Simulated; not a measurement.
## Run report: NaVS$_{2}$, single-point calculation

NaVS$_{2}$ (R-3m, 4 atoms in the cell), computed with DFT, PBE, PAW with the program's default frozen-core files, scalar-relativistic, spin-polarised.

The structure derives from a Materials Project entry. It belongs to a series of runs on one base structure; here: free moments from the typed start, PAW files. Figures and captions count atoms from 1; the log counts them from 0 in places.

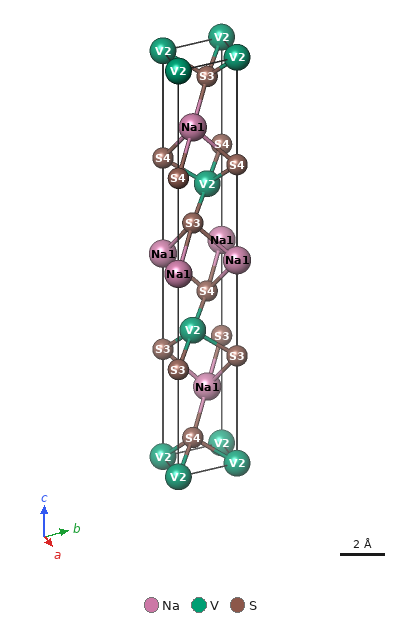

**Figure 1.** The structure (ball-and-stick view of the cell 3 times as large as that of the calculation, set on its symmetry axes, seen slightly off an axis; atoms are numbered from 1 in the order of the input). An atom can appear more than once, as a periodic image.

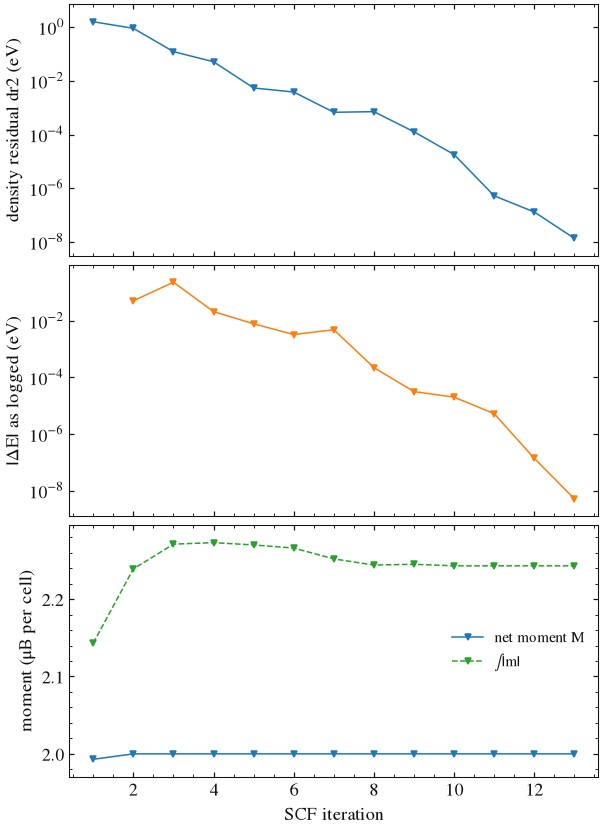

**Figure 2.** Convergence of the self-consistent field: density residual dr2, size of the energy change and magnetic moment against the SCF iteration. The residual falls almost steadily, with no more than small rises. The net moment stays at 2.0 μB per cell.

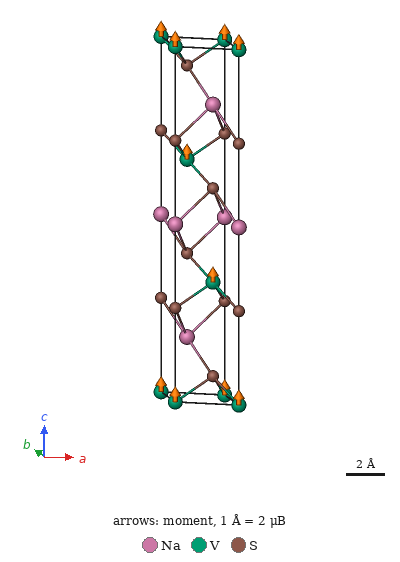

**Figure 3.** Magnetic moments of the sites as orange arrows (ball-and-stick view of the cell 3 times as large as that of the calculation, set on its symmetry axes, seen slightly off an axis); small moments hardly show. The run is collinear, so the axis drawn is arbitrary. Site moments: V2 (1.74 μB). They are counted near the atoms and needn't add up to the moment of the cell. Atoms are counted from 1 in the order of the input.

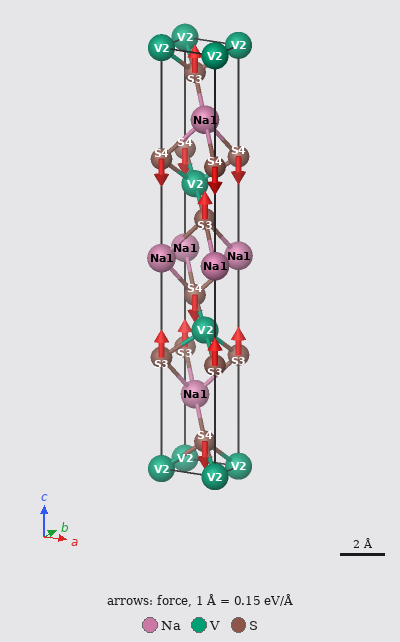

**Figure 4.** Forces on the atoms as red arrows (ball-and-stick view of the cell 3 times as large as that of the calculation, set on its symmetry axes, seen slightly off an axis; atoms are numbered from 1 in the order of the input). The largest act on S3, S4 (0.20 eV/Å). The geometry is not a stationary point of this energy.

These pictures come from the run below.

## Input
```yaml
crystal:
  lattice:
    - [1.7993010104, 1.0388269227, 6.4610546979]
    - [-1.7993010104, 1.0388269227, 6.4610546979]
    - [0.0, -2.0776538454, 6.4610546979]
  atoms:
    - { symbol: Na, position: [0.5, 0.5, 0.5] }
    - { symbol: V, position: [0.0, 0.0, 0.0], spin: 2.0 }
    - { symbol: S, position: [0.26437887, 0.26437887, 0.26437887] }
    - { symbol: S, position: [0.73562113, 0.73562113, 0.73562113] }
magnetization:
  spin_polarized: true
kpoints:
  mp_grid: { grid: [12, 12, 12] }
scf:
  occupations: { method: fermi_dirac, width: 0.03 }
  lower_state_search: "off"
hamiltonian:
  xc: pbe
  pseudopotentials: { kind: paw }
output:
  forces: true
  stress: true
  eigenvalues: true
```

Launch command:
```bash
dft run input.yaml --threads 2 --pin off --max-ram 6144MiB --backend cpu --events-out ev --progress --plain --runs-dir out
```

## What the program printed
```
basis.fft_grid_basis auto: the FFT boxes are laid along the combinations [[1, 0, -1], [0, 1, -1], [0, 0, 1]] of the cell's own vectors, 3.599, 3.599 and 6.787 Å long. The dense box has 25×25×48 points. Along the cell's own vectors, as sized, it would have 48×48×48, 3.69 times as many. Of the 12 symmetry operations that the crystal satisfies within crystal.symmetry.tolerance (time reversal apart; of a slab, those that keep its plane) the dense box along the cell's own vectors carries 12, and the one as laid loses 8 of those. basis.fft_grid_basis: typed keeps the cell's own vectors: state it where this run's energies or levels are differenced outside the engine with another run's, or held beside a run that keeps those vectors.
Engine: dft, x86_64-unknown-linux-gnu
Pseudopotentials: kind: paw
Pseudopotential: Na, paw, valence charge 9, recommended cutoff 420 eV (normal), Na.paw
Pseudopotential: V, paw, valence charge 13, recommended cutoff 420 eV (normal), V.paw
Pseudopotential: S, paw, valence charge 6, recommended cutoff 420 eV (normal), S.paw
Functional definition: PBE
  parameter kappa = 0.804
  parameter beta = 0.06672455060314922
  exchange = pbe_x(kappa = kappa, mu = beta*pi^2/3)
  correlation = pbe_c(beta = beta)
Crystal: 4 atoms, lattice volume = 72.461 Å³
Basis set: ecut = 420 eV, 1407 PW (Γ), FFT grids on a1−a3, a2−a3, a3, exchange–correlation on 50×50×96 points (8 copies of the dense FFT grid, shifted against one another)
Bands: 22, of which v1, the nominal top of the filled ones, is band 17 counted from 1 (16 counted from 0)
Symmetry: 12 space group operations
Space group: R-3m (ITA 166), of the structure as read, at distance tolerance 4.2e-5 Å
Magnetic group: BNS 166.97 (UNI 1327), of the structure as read, at distance tolerance 4.2e-5 Å
k-points: 189 of 1728
Non-local potential: Na, projectors of the file, l = 0: 3, l = 1: 2, l = 2: 1
Non-local potential: V, projectors of the file, l = 0: 3, l = 1: 2, l = 2: 3, l = 3: 1
Non-local potential: S, projectors of the file, l = 0: 2, l = 1: 2, l = 2: 2
PAW form: soft (Blöchl's): semilocal exchange-correlation on the pseudo side does not see the compensation charge
PAW one-centre angular grid: Na, 110 points (default); XC on 64 Gauss nodes
PAW one-centre angular grid: V, 590 points (default); XC on 64 Gauss nodes
PAW one-centre angular grid: S, 110 points (default); XC on 64 Gauss nodes
Initial density: superposition of atomic densities (chi_scale 0.1, normalization cell, long waves kept (reshape's long-wave potential 0.16 eV rms))
Starting moments: Σ|m| = 2 μB on 1 of 4 sites
Initial wavefunctions: pseudopotential atomic-orbital guess
Functional: x = pbe(κ = 0.804, μ = 0.2195149727645171), c = pbe(β = 0.06672455060314922)
SCF iter   1: F=—  HF=-6207.383458 eV  |F-HF|=—  |Δ(HF+E_count)|=         —  Δρ=2.69e-2 (↑2.69e-2 ↓2.59e-2)  dr2=1.58e0  dr2_m=1.19e-1  M=1.993 μB ∫|m|=2.143 μB  β_m=1.00  ethr=3.10e-3  ⟨swp⟩=5.7  Hψ=34501  notcnv=0
preconditioner: auto → Kerker (q_TF=auto, 2.405 Å⁻¹)  [metal: Δε(μ)=0.003 eV  Ē_g=7.399 eV  σ=0.030 eV  W_gap=0.02  n_scr=22 (ndim 8)  ℏωp=18.5 eV  f_vac=0.000  D(μ)=6.36/eV (n_scr^D=68)]
spin=Collinear: Kerker preconditioning applied to the charge; magnetization (m = ρ↑ − ρ↓) channel mixes plain (no charge-response kernel on spin).
SCF iter   2: F=—  HF=-6207.332428 eV  |F-HF|=—  |Δ(HF+E_count)|=   5.10e-2  Δρ=1.61e-2 (↑1.61e-2 ↓1.57e-2)  dr2=9.01e-1  dr2_m=2.70e-3  M=2.000 μB ∫|m|=2.239 μB  β_m=1.00  ethr=3.10e-3  ⟨swp⟩=2.0  Hψ=12978  notcnv=0  defer=170
SCF iter   3: F=—  HF=-6207.099515 eV  |F-HF|=—  |Δ(HF+E_count)|=   2.33e-1  Δρ=5.86e-3 (↑5.86e-3 ↓5.85e-3)  dr2=1.22e-1  dr2_m=2.22e-4  M=2.000 μB ∫|m|=2.271 μB  β_m=1.00  ethr=2.65e-3  ⟨swp⟩=2.2  Hψ=16119  notcnv=0  defer=172
SCF iter   4: F=—  HF=-6207.078202 eV  |F-HF|=—  |Δ(HF+E_count)|=   2.13e-2  Δρ=3.69e-3 (↑3.69e-3 ↓3.68e-3)  dr2=5.12e-2  dr2_m=1.06e-4  M=2.000 μB ∫|m|=2.273 μB  β_m=0.30  ethr=3.60e-4  ⟨swp⟩=2.0  Hψ=9701  notcnv=0  defer=172
SCF iter   5: F=—  HF=-6207.070307 eV  |F-HF|=—  |Δ(HF+E_count)|=   7.89e-3  Δρ=1.76e-3 (↑1.73e-3 ↓1.76e-3)  dr2=5.42e-3  dr2_m=1.59e-4  M=2.000 μB ∫|m|=2.270 μB  β_m=0.30  ethr=1.50e-4  ⟨swp⟩=2.4  Hψ=16162  notcnv=0  defer=174
Mixer restart at iter 5: flushing history
spin-set hold released at iteration 5 (site moments contracting): the magnetisation degrees of freedom join the quasi-Newton model from the next iteration; the mixer history was flushed
SCF iter   6: F=—  HF=-6207.073595 eV  |F-HF|=—  |Δ(HF+E_count)|=   3.29e-3  Δρ=1.46e-3 (↑1.46e-3 ↓1.39e-3)  dr2=3.81e-3  dr2_m=1.90e-4  M=2.000 μB ∫|m|=2.266 μB  β_m=0.65  ethr=1.60e-5  ⟨swp⟩=1.0  Hψ=8278  notcnv=0  defer=174
SCF iter   7: F=—  HF=-6207.078451 eV  |F-HF|=—  |Δ(HF+E_count)|=   4.86e-3  Δρ=5.74e-4 (↑5.74e-4 ↓4.57e-4)  dr2=6.72e-4  dr2_m=7.66e-5  M=2.000 μB ∫|m|=2.252 μB  β_m=0.77  ethr=1.12e-5  ⟨swp⟩=2.0  Hψ=15892  notcnv=0  defer=174
SCF iter   8: F=—  HF=-6207.078674 eV  |F-HF|=—  |Δ(HF+E_count)|=   2.23e-4  Δρ=5.93e-4 (↑5.93e-4 ↓1.59e-4)  dr2=7.09e-4  dr2_m=4.31e-5  M=2.000 μB ∫|m|=2.244 μB  β_m=0.79  ethr=1.98e-6  ⟨swp⟩=2.6  Hψ=13930  notcnv=0  defer=174
SCF iter   9: F=—  HF=-6207.078643 eV  |F-HF|=—  |Δ(HF+E_count)|=   3.16e-5  Δρ=2.17e-4 (↑2.17e-4 ↓1.38e-4)  dr2=1.26e-4  dr2_m=3.10e-6  M=2.000 μB ∫|m|=2.245 μB  β_m=0.80  ethr=1.98e-6  ⟨swp⟩=2.5  Hψ=11918  notcnv=0  defer=174
SCF iter  10: F=—  HF=-6207.078623 eV  |F-HF|=—  |Δ(HF+E_count)|=   2.01e-5  Δρ=4.82e-5 (↑4.82e-5 ↓4.11e-5)  dr2=1.79e-5  dr2_m=4.20e-7  M=2.000 μB ∫|m|=2.243 μB  β_m=0.90  ethr=3.72e-7  ⟨swp⟩=2.1  Hψ=11502  notcnv=0  defer=174
SCF iter  11: F=—  HF=-6207.078628 eV  |F-HF|=—  |Δ(HF+E_count)|=   5.23e-6  Δρ=2.70e-5 (↑2.70e-5 ↓8.35e-6)  dr2=5.19e-7  dr2_m=1.24e-7  M=2.000 μB ∫|m|=2.243 μB  β_m=0.95  ethr=5.28e-8  ⟨swp⟩=2.0  Hψ=10908  notcnv=0  defer=174
SCF iter  12: F=—  HF=-6207.078628 eV  |F-HF|=—  |Δ(HF+E_count)|=   1.38e-7  Δρ=6.86e-6 (↑6.86e-6 ↓3.84e-6)  dr2=1.30e-7  dr2_m=3.84e-9  M=2.000 μB ∫|m|=2.243 μB  β_m=0.98  ethr=1.53e-9  ⟨swp⟩=2.2  Hψ=13976  notcnv=0  defer=174
SCF iter  13: F=-6207.078628 eV  HF=-6207.078628 eV  |F-HF|=3.64e-9  |Δ(HF+E_count)|=   5.11e-9  Δρ=4.57e-6 (↑4.57e-6 ↓1.02e-6)  dr2=1.35e-8  dr2_m=2.92e-9  M=2.000 μB ∫|m|=2.243 μB  ethr=2.94e-10  ⟨swp⟩=6.8  Hψ=28749  notcnv=0
SCF 1 converged in 13 iterations: F = -6207.078628 eV  dr2 = 1.35e-8
  greatest PAW one-centre occupation: 0.999 electrons in one spin orbital (limit 2), on the V atom at site 1 (counted from 0), in its partial waves of l = 0
SCF converged after 13 iterations
Magnetization: 2.0000 μB (18.0000 up, 16.0000 down)
Absolute magnetization: 2.2435 μB (∫|ρ↑−ρ↓|, with the PAW one-centre terms)
Spin contamination: 0.0367 ħ² per cell (⟨S²⟩ above its minimum at these occupations)
Per-site moments (μB) at R_I (Å): [(-0.0007995048122040688, 1.1596881380121082), (1.7421969368729215, 1.0190525583594698), (-0.04115060468819392, 1.0190525583594703), (-0.041150604688194294, 1.0190525583594698)]
Free energy (F): -6207.078628 eV
Harris-Foulkes:  -6207.078628 eV  (|F-HF|=3.64e-9)
Internal energy: -6207.061828 eV  (E = F + TS)
E sigma→0 (E₀):  -6207.070228 eV
Entropy (-TS):   -0.016800 eV (-4.200 meV/atom)
Fermi energy:    7.919348 eV
--- Per-component energies (eV) ---
  E_band       = -427.675223
  E_kinetic    = 670.342948
  E_local      = -2906.119613  (includes V_loc(G=0)·N_el)
  E_nonlocal   = 128.028283
  E_hartree    = 1159.648218
  E_xc         = -364.180128
  E_vxc        = -390.983521  (∫ρ·V_xc dr)
  E_paw        = -2577.368369  (= ΣΔE_a)
  E_vpaw       = -248.243413  (= ΣTr[D̂ρ^β])
  E_aug_tail   = 0.000267  (compensation charges beyond the density's cutoff)
  E_ewald      = -2317.413434
  E_smearing   = -0.016800  (= −TS)
  E_closure    = 0.000000  (closes the sum)
  Σ components = -6207.078628   (vs F -6207.078628, Δ=0.00e0)
--- Forces (eV/Å), atoms counted from 1 ---
  atom   1  Na    -0.00000000     0.00000000     0.00000000
  atom   2  V      0.00000000     0.00000000     0.00000000
  atom   3  S      0.00000000     0.00000000     0.19542637
  atom   4  S     -0.00000000    -0.00000000    -0.19542637
  max |Σ_I F_I| component: 2.78e-17 eV/Å
--- Stress (GPa, compression-positive) ---
       -0.580844       0.000000      -0.000000
        0.000000      -0.580844       0.000000
       -0.000000       0.000000       0.323736
  P = ⅓ Tr σ = -0.2793 GPa (-2.793 kbar)
--- Band table (eV; the first three rows and the last of 378) ---
  k-point 0 ↑: bands = ["-57.3600", "-43.9549", "-31.2384", "-31.1638", "-31.1638", "-15.8782", "-15.8669", "-15.8669", "-5.9670", "-4.6022", "2.3295", "4.4776", "4.4776", "6.5032", "7.0007", "7.0007", "7.0924", "7.0924", "7.5965", "10.2254", "10.2254", "11.4558"]
  k-point 1 ↑: bands = ["-57.3598", "-43.9548", "-31.2380", "-31.1663", "-31.1644", "-15.8774", "-15.8702", "-15.8676", "-5.8991", "-4.5860", "2.4186", "4.3128", "4.5031", "6.3288", "6.5763", "6.5773", "7.2791", "7.4773", "7.7210", "9.9403", "10.1620", "11.7486"]
  k-point 2 ↑: bands = ["-57.3594", "-43.9543", "-31.2369", "-31.1732", "-31.1660", "-15.8790", "-15.8752", "-15.8696", "-5.7046", "-4.5417", "2.6716", "3.9550", "4.5690", "5.3428", "6.1440", "6.5837", "7.2556", "7.7801", "7.9149", "9.5520", "10.0424", "12.3820"]
  k-point 188 ↓: bands = ["-55.4781", "-43.9557", "-29.4489", "-29.2636", "-29.2636", "-15.8814", "-15.8671", "-15.8671", "-5.8065", "-4.8364", "3.4210", "4.8920", "4.8920", "4.9461", "6.8847", "6.8847", "9.0192", "9.0192", "9.5308", "11.0313", "11.0313", "12.9263"]
```

## Results in brief

```json
{"quantity": "outcome", "value": "converged"}
{"quantity": "space group (tolerance 0.01 Å)", "value": "R-3m (166)"}
{"quantity": "electrons treated", "value": "34"}
{"quantity": "free energy", "value": "−6207.0786 eV"}
{"quantity": "Fermi energy", "value": "7.919 eV"}
{"quantity": "net moment of the cell", "value": "2.00 μB"}
{"quantity": "integrated absolute moment", "value": "2.24 μB"}
{"quantity": "pressure", "value": "−0.28 GPa"}
{"quantity": "largest force (length of the vector)", "value": "0.195 eV/Å"}
{"quantity": "hardware", "value": "2 threads of AMD EPYC (Zen 5), 32 GiB of memory available, shared host"}
{"quantity": "wall time", "value": "6.6 s (CPU time 13 s)"}
{"quantity": "peak memory", "value": "0.74 GiB"}
```
